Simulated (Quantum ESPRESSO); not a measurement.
# BN (F-43m): modes at Γ and the response to a field, part 2 of 2

Which modes does BN (F-43m) have at the zone centre?

Quantum ESPRESSO 7.5; DFT LDA, scalar-relativistic, plane waves, PseudoDojo norm-conserving pseudopotentials.

So far. Step 2 (A probe with smearing): A gap of 4.4 eV opens on this mesh, so the crystal is taken as an insulator; the start stands at -14 GPa. Step 4 (Self-consistent run for the response): The cell stands at 0.028 GPa, close enough for phonons.

### Step 5. Linear response at Γ

At q = 0 one unit cell holds all displacements; symmetry groups them into irreducible representations that are solved one by one. The response to a field gives ε∞ and the Born charges, which polar modes need.

ph.in

```
phonons
&inputph
   prefix = 'x'
   outdir = './tmp'
   fildyn = 'g.dyn'
   tr2_ph = 1.0d-18
   epsil = .true.
/
0.000000000000 0.000000000000 0.000000000000
```

Started as:

```bash
OMP_NUM_THREADS=1 mpirun -n 4 ph.x -nk 4 -in ph.in > ph.out
```

The program printed:

```text
[banners, grids, parts of the stress and lines that vanish by symmetry left out]
[banner, memory and clock lines left out]
Program PHONON v.7.5

     ./tmp/x.save/

     IMPORTANT: XC functional enforced from input :
     Exchange-correlation= PW
                           (   1   4   0   0   0   0   0)
     Any further DFT definition will be discarded
     Please, verify this is what you really want

     G-vector sticks info

     Reading collected, re-writing distributed wavefunctions in ./tmp/

     Number and degeneracy of irreps per q-point
       N         xq(1)         xq(2)         xq(3)   N irreps
       1   0.000000000   0.000000000   0.000000000       2
        3   3

     Calculation of q =    0.0000000   0.0000000   0.0000000

     phonons

     bravais-lattice index     =            0
     lattice parameter (alat)  =       4.7856  a.u.
     unit-cell volume          =      77.4964 (a.u.)^3
     number of atoms/cell      =            2
     number of atomic types    =            2
     kinetic-energy cut-off    =      92.0000  Ry
     charge density cut-off    =     368.0000  Ry
     convergence threshold     =      1.0E-18
     beta                      =       0.7000
     number of iterations used =            4
     Exchange-correlation= PW
                           (   1   4   0   0   0   0   0)

     celldm(1)=    4.78555  celldm(2)=    0.00000  celldm(3)=    0.00000
     celldm(4)=    0.00000  celldm(5)=    0.00000  celldm(6)=    0.00000

     crystal axes: (cart. coord. in units of alat)
               a(1) = ( -0.7071  0.0000  0.7071 )
               a(2) = (  0.0000  0.7071  0.7071 )
               a(3) = ( -0.7071  0.7071  0.0000 )

     reciprocal axes: (cart. coord. in units 2 pi/alat)
               b(1) = ( -0.7071 -0.7071  0.7071 )
               b(2) = (  0.7071  0.7071  0.7071 )
               b(3) = ( -0.7071  0.7071 -0.7071 )

     Atoms inside the unit cell:

     Cartesian axes

     site n.  atom      mass           positions (alat units)
        1  B      10.8100   tau(    1) = (    0.00000    0.00000    0.00000  )
        2  N      14.0070   tau(    2) = (   -1.06066    1.06066    1.06066  )

     Computing dynamical matrix for
                    q = (   0.0000000   0.0000000   0.0000000 )

     25 Sym.Ops. (with q -> -q+G )

     G cutoff =  213.4776  (   9257 G-vectors)     FFT grid: ( 30, 30, 30)
     number of k points=    72
                       cart. coord. in units 2pi/alat
        k(    1) = (   0.0000000   0.0000000   0.0000000), wk =   0.0011574
        k(    2) = (  -0.0589256   0.0589256  -0.0589256), wk =   0.0092593
        k(    3) = (  -0.1178511   0.1178511  -0.1178511), wk =   0.0092593
        [... further k-points left out ...]

     PseudoPot. # 1 for B  read from file:
     ./pseudo/B.upf
     Pseudo is Norm-conserving + core correction, Zval =  3.0
     Using radial grid of 1498 points,  4 beta functions with:
                l(1) =   0
                l(2) =   0
                l(3) =   1
                l(4) =   1

     PseudoPot. # 2 for N  read from file:
     ./pseudo/N.upf
     Pseudo is Norm-conserving + core correction, Zval =  5.0
     Using radial grid of 1058 points,  4 beta functions with:
                l(1) =   0
                l(2) =   0
                l(3) =   1
                l(4) =   1

     Mode symmetry, T_d (-43m)  point group:

     Electric field:
     Dielectric constant
     Born effective charges as d Force / d E

     Atomic displacements:
     There are    2 irreducible representations

     Representation     1      3 modes -  To be done

     Representation     2      3 modes -  To be done

     Alpha used in Ewald sum =   2.8000

     Electric Fields Calculation

      iter #   1   av.it.:   6.6
      thresh= 1.000E-02 alpha_mix =  0.700 |ddv_scf|^2 =  3.632E-08

      iter #   2   av.it.:  10.8
      thresh= 1.906E-05 alpha_mix =  0.700 |ddv_scf|^2 =  3.599E-10

      iter #   3   av.it.:  11.2
      thresh= 1.897E-06 alpha_mix =  0.700 |ddv_scf|^2 =  1.881E-11

      iter #   4   av.it.:  11.3
      thresh= 4.337E-07 alpha_mix =  0.700 |ddv_scf|^2 =  6.667E-14

      iter #   5   av.it.:  10.5
      thresh= 2.582E-08 alpha_mix =  0.700 |ddv_scf|^2 =  1.415E-16

      iter #   6   av.it.:  10.9
      thresh= 1.190E-09 alpha_mix =  0.700 |ddv_scf|^2 =  1.335E-18

      iter #   7   av.it.:  11.2
      thresh= 1.156E-10 alpha_mix =  0.700 |ddv_scf|^2 =  5.119E-21

     End of electric fields calculation

          Dielectric constant in cartesian axis

          (       4.506766137      -0.000000000       0.000000000 )
          (      -0.000000000       4.506766137       0.000000000 )
          (       0.000000000      -0.000000000       4.506766137 )

          Effective charges (d Force / dE) in cartesian axis without acoustic sum rule applied (asr)

           atom    1  B     Mean Z*:        1.87837
      Ex  (        1.87837       -0.00000       -0.00000 )
      Ey  (       -0.00000        1.87837        0.00000 )
      Ez  (       -0.00000        0.00000        1.87837 )
           atom    2  N     Mean Z*:       -1.87840
      Ex  (       -1.87840       -0.00000        0.00000 )
      Ey  (       -0.00000       -1.87840        0.00000 )
      Ez  (        0.00000        0.00000       -1.87840 )

          Effective charges Sum: Mean:       -0.00003
             -0.00003       -0.00000       -0.00000
             -0.00000       -0.00003        0.00000
              0.00000        0.00000       -0.00003

          Effective charges (d Force / dE) in cartesian axis with asr applied:
           atom    1  B     Mean Z*:        1.87838
      E*x (        1.87838        0.00000       -0.00000 )
      E*y (        0.00000        1.87838       -0.00000 )
      E*z (       -0.00000       -0.00000        1.87838 )
           atom    2  N     Mean Z*:       -1.87838
      E*x (       -1.87838       -0.00000        0.00000 )
      E*y (       -0.00000       -1.87838        0.00000 )
      E*z (        0.00000        0.00000       -1.87838 )

     Representation #   1 modes #   1   2   3

     Self-consistent Calculation

      iter #   1   av.it.:   7.7
      thresh= 1.000E-02 alpha_mix =  0.700 |ddv_scf|^2 =  8.614E-07

      iter #   2   av.it.:  11.2
      thresh= 9.281E-05 alpha_mix =  0.700 |ddv_scf|^2 =  2.588E-09

      iter #   3   av.it.:  11.3
      thresh= 5.087E-06 alpha_mix =  0.700 |ddv_scf|^2 =  1.810E-10

      iter #   4   av.it.:  11.3
      thresh= 1.345E-06 alpha_mix =  0.700 |ddv_scf|^2 =  9.637E-13

      iter #   5   av.it.:  11.0
      thresh= 9.817E-08 alpha_mix =  0.700 |ddv_scf|^2 =  1.060E-14

      iter #   6   av.it.:  11.0
      thresh= 1.030E-08 alpha_mix =  0.700 |ddv_scf|^2 =  1.754E-17

      iter #   7   av.it.:  10.9
      thresh= 4.188E-10 alpha_mix =  0.700 |ddv_scf|^2 =  9.311E-19

     End of self-consistent calculation

     Convergence has been achieved

     Representation #   2 modes #   4   5   6

     Self-consistent Calculation

      iter #   1   av.it.:   6.4
      thresh= 1.000E-02 alpha_mix =  0.700 |ddv_scf|^2 =  2.639E-08

      iter #   2   av.it.:  11.0
      thresh= 1.624E-05 alpha_mix =  0.700 |ddv_scf|^2 =  5.869E-10

      iter #   3   av.it.:  10.9
      thresh= 2.423E-06 alpha_mix =  0.700 |ddv_scf|^2 =  1.132E-11

      iter #   4   av.it.:  10.9
      thresh= 3.364E-07 alpha_mix =  0.700 |ddv_scf|^2 =  2.363E-13

      iter #   5   av.it.:  10.9
      thresh= 4.861E-08 alpha_mix =  0.700 |ddv_scf|^2 =  6.254E-16

      iter #   6   av.it.:  11.6
      thresh= 2.501E-09 alpha_mix =  0.700 |ddv_scf|^2 =  1.118E-18

      iter #   7   av.it.:  10.6
      thresh= 1.057E-10 alpha_mix =  0.700 |ddv_scf|^2 =  8.322E-20

     End of self-consistent calculation

     Convergence has been achieved

     Number of q in the star =    1
     List of q in the star:
          1   0.000000000   0.000000000   0.000000000

          Dielectric constant in cartesian axis

          (       4.506766137      -0.000000000       0.000000000 )
          (      -0.000000000       4.506766137       0.000000000 )
          (       0.000000000      -0.000000000       4.506766137 )

          Effective charges (d Force / dE) in cartesian axis without acoustic sum rule applied (asr)

           atom    1  B     Mean Z*:        1.87837
      Ex  (        1.87837       -0.00000       -0.00000 )
      Ey  (       -0.00000        1.87837        0.00000 )
      Ez  (       -0.00000        0.00000        1.87837 )
           atom    2  N     Mean Z*:       -1.87840
      Ex  (       -1.87840       -0.00000        0.00000 )
      Ey  (       -0.00000       -1.87840        0.00000 )
      Ez  (        0.00000        0.00000       -1.87840 )

          Effective charges Sum: Mean:       -0.00003
             -0.00003       -0.00000       -0.00000
             -0.00000       -0.00003        0.00000
              0.00000        0.00000       -0.00003

          Effective charges (d Force / dE) in cartesian axis with asr applied:
           atom    1  B     Mean Z*:        1.87838
      E*x (        1.87838        0.00000       -0.00000 )
      E*y (        0.00000        1.87838       -0.00000 )
      E*z (       -0.00000       -0.00000        1.87838 )
           atom    2  N     Mean Z*:       -1.87838
      E*x (       -1.87838       -0.00000        0.00000 )
      E*y (       -0.00000       -1.87838        0.00000 )
      E*z (        0.00000        0.00000       -1.87838 )

     Diagonalizing the dynamical matrix

     q = (    0.000000000   0.000000000   0.000000000 )

 **************************************************************************
     freq (    1) =      -0.069488 [THz] =      -2.317885 [cm-1]
     freq (    2) =      -0.069488 [THz] =      -2.317885 [cm-1]
     freq (    3) =      -0.069488 [THz] =      -2.317885 [cm-1]
     freq (    4) =      32.036583 [THz] =    1068.625397 [cm-1]
     freq (    5) =      32.036583 [THz] =    1068.625397 [cm-1]
     freq (    6) =      32.036583 [THz] =    1068.625397 [cm-1]
 **************************************************************************

     Mode symmetry, T_d (-43m)  point group:

     freq (   1-   3) =         -2.3  [cm-1]   --> T_2  G_15 P_4   I+R
     freq (   4-   6) =       1068.6  [cm-1]   --> T_2  G_15 P_4   I+R
```

The job ended after 34 s (4 MPI ranks of Arm Neoverse V1, shared host).

Numbers from this step:

| Property | Result |
| --- | --- |
| miss of the charge sum rule | 3.00e-5 e |
| largest acoustic frequency at the zone centre before the sum rule | -2.32 cm⁻¹ |
| highest optical zone-centre mode (no LO-TO term) | 1069 cm⁻¹ |
| lowest optical zone-centre mode | 1069 cm⁻¹ |
| mean high-frequency dielectric constant | 4.507 |
| largest Born charge in size (third of the trace) | 1.878 e |

Born charge (rows field, columns displacement), before the sum rule (e), principal values of the symmetric part by kind of site:

```
atom  atoms with these values    low  middle   high   mean
  B1                        1   1.88    1.88   1.88   1.88
  N2                        1  -1.88   -1.88  -1.88  -1.88
```

In full for B1:

```
1.88 0.00 0.00
0.00 1.88 0.00
0.00 0.00 1.88
```

High-frequency dielectric tensor:

```
4.51 0.00 0.00
0.00 4.51 0.00
0.00 0.00 4.51
```

The acoustic modes at Γ come out as far as 2.3 cm⁻¹ from zero, where they should vanish, a small numerical error; the Born charges miss their sum rule by 3.0e-5 e, which is good.

### Step 6. Modes with the sum rule

A rigid shift of the crystal must cost nothing, but grids and finite bases break this; the acoustic sum rule is imposed before the matrix is diagonalised again. With Born charges the intensities follow, and the static dielectric tensor.

dynmat.in

```
&input
   fildyn = 'g.dyn'
   asr = 'simple'
   fileig = 'dynmat.eig'
   lperm = .true.
/
```

Started as:

```bash
dynmat.x -in dynmat.in > dynmat.out
```

The program printed:

```text
[banner, memory and clock lines left out]
Program DYNMAT v.7.5

     Reading Dynamical Matrix from file g.dyn
     ...Force constants read
     ...epsilon and Z* read
     A direction for q was not specified:TO-LO splitting will be absent

     Polarizability (A^3 units)
     multiply by 0.461059 for Clausius-Mossotti correction
         3.204657   -0.000000    0.000000
        -0.000000    3.204657   -0.000000
         0.000000    0.000000    3.204657

     IR activities are in (D/A)^2/amu units

# mode   [cm-1]    [THz]      IR
    1      0.00    0.0000    0.0000
    2      0.00    0.0000    0.0000
    3      0.00    0.0000    0.0000
    4   1068.63   32.0366   13.3418
    5   1068.63   32.0366   13.3418
    6   1068.63   32.0366   13.3418

Electronic dielectric permittivity tensor (relative, adimensional)
         4.506766   -0.000000    0.000000
        -0.000000    4.506766   -0.000000
         0.000000    0.000000    4.506766

 ... with zone-center polar mode contributions
         6.676627    0.000000    0.000000
         0.000000    6.676627    0.000000
         0.000000    0.000000    6.676627
```

Run time: 0.46 s. Hardware: 1 thread.

Read from the output:

```
mean static dielectric constant : 6.677
```

Unit eigenvectors of the mass-weighted matrix after the sum rule; no LO-TO term. Modes at Γ, with each element's share of the kinetic energy:

```
mode  frequency (cm⁻¹)  symmetry  B %  N %
   1               0.0  acoustic   44   56
   2               0.0  acoustic   44   56
   3               0.0  acoustic   44   56
   4            1068.6        T2   56   44
   5            1068.6        T2   56   44
   6            1068.6        T2   56   44
```

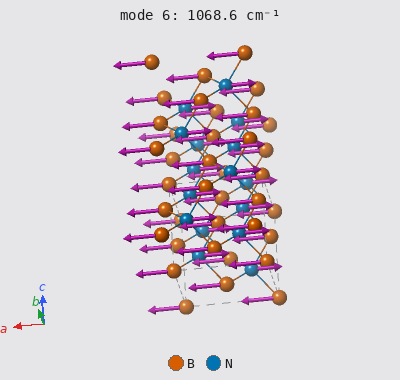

Displacement patterns of mode 6 at Γ; arrows are exaggerated. Bonds to atoms that aren't drawn are left out. 1×2×2 conventional cells are drawn. Some periodic images of atoms are drawn too.

Degenerate modes summed, no LO-TO term. Infrared lines, with heights relative to the strongest:

```
position (cm⁻¹)  lines merged  label  IR intensity, relative
           1069             3     T2                     100
```

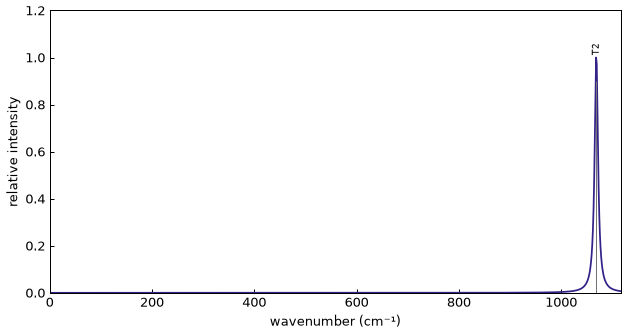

The infrared spectrum, broadened with Lorentzians of width 8 cm⁻¹; bars mark the lines.

Static dielectric tensor (ions relaxed, fixed cell):

```
6.68 0.00 0.00
0.00 6.68 0.00
0.00 0.00 6.68
```

The rule moves no optical mode by more than 0.1 cm⁻¹.

### Step 7. The LO-TO splitting (1 0 0)

A longitudinal polar mode sets up a macroscopic field that stiffens it; the term hangs on the direction from which q goes to zero.

dynmat.in

```
&input
   fildyn = 'g.dyn'
   asr = 'simple'
   fileig = 'dynmat.eig'
   q(1) = 1.0
   q(2) = 0.0
   q(3) = 0.0
/
```

Started as:

```bash
dynmat.x -in dynmat.in > dynmat.out
```

The program printed:

```text
[banner, memory and clock lines left out]
Program DYNMAT v.7.5

     Reading Dynamical Matrix from file g.dyn
     ...Force constants read
     ...epsilon and Z* read

     Polarizability (A^3 units)
     multiply by 0.461059 for Clausius-Mossotti correction
         3.204657   -0.000000    0.000000
        -0.000000    3.204657   -0.000000
         0.000000    0.000000    3.204657

     IR activities are in (D/A)^2/amu units

# mode   [cm-1]    [THz]      IR
    1      0.00    0.0000    0.0000
    2      0.00    0.0000    0.0000
    3      0.00    0.0000    0.0000
    4   1068.63   32.0366   13.3418
    5   1068.63   32.0366   13.3418
    6   1300.69   38.9936   13.3418
```

The job ended after 0.45 s (1 thread).

Read from the output:

| Quantity | Value |
| --- | --- |
| highest mode moved by the LO-TO term | 1301 cm⁻¹ |

Zone-centre frequencies as printed; negative means imaginary. Modes:

```
mode  frequency (cm⁻¹)
   1                 0
   2                 0
   3                 0
   4              1069
   5              1069
   6              1301
```

The field moves one mode, from 1069 to 1301 cm⁻¹; the others stay.

### Step 8. What came out

```
volume per atom                                                        : 5.74 Å³
gap on the k-mesh                                                      : 4.46 eV
highest optical zone-centre mode (no LO-TO term)                       : 1069 cm⁻¹
highest mode moved by the LO-TO term                                   : 1301 cm⁻¹
mean high-frequency dielectric constant                                : 4.51
largest Born charge in size (third of the trace)                       : 1.88 e
mean static dielectric constant                                        : 6.68
imaginary optical modes at the zone centre (no q mesh in this session) : none
```

At the LDA level the optical modes of BN (F-43m) at the zone centre (no LO-TO term) lie at 1069 cm⁻¹. Along the directions run, the highest mode that the macroscopic field moves lies at 1301 cm⁻¹. Lattice motion raises the mean dielectric constant from 4.507 to 6.677. The Lyddane-Sachs-Teller relation holds: (ωLO/ωTO)² is 1.48 and ε₀/ε∞ is 1.48. These are harmonic frequencies at zero temperature: anharmonic shifts and linewidths and thermal expansion are left out. The structure comes from a database and need not be the phase that is stable at ambient conditions.

[Host names and launcher messages were left out of these logs when they were recorded.]

[Logs are printed without paths, hosts, clocks, repeated set-up lines and the standing remarks that a program may print on its own settings, such as how far it seeks lower states.]

[Hosts, paths, dates, database ids (printed as entryN), source tags and the programs' standing remarks are cut or masked in the printed files.]
